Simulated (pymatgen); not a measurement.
# Li₃AlF₆: powder lines when the lattice is scaled

Li₃AlF₆ (space group Fm3̄m, No. 225), a = 7.369 Å (computed by DFT). Kinematic patterns for X-rays of 0.2066 Å, computed for this cell and for copies with all axes scaled by +1.0 % and +2.0 %.

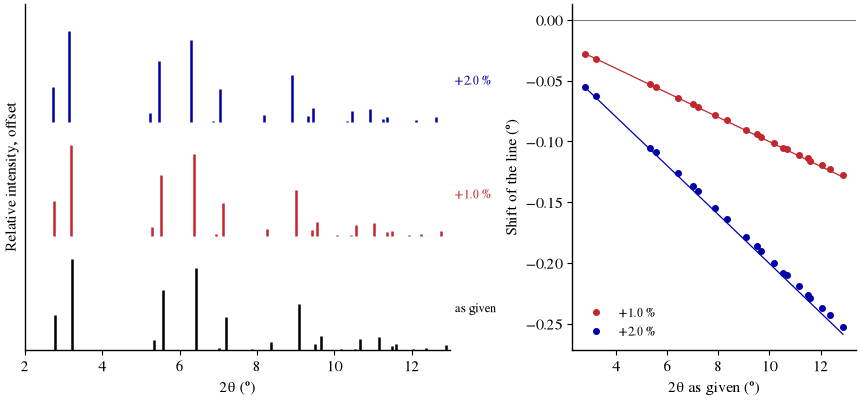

When every axis grows by 2.0 %, (111) at 2.78° moves by −0.05° and (800) at 12.88° by −0.25°. Differentiating Bragg's law gives Δ(2θ) = −2 tan θ · Δd/d (the curves on the right), so the same strain shifts lines at high angles most. That's why lattice constants are best taken from them. The run says nothing on whether this crystal structure is the stable one.

What the underlying runs cost (pymatgen, X-ray powder pattern, Li3AlF6): 3 runs, 1.5 s each, on 1 thread of Arm Neoverse V2, shared host.
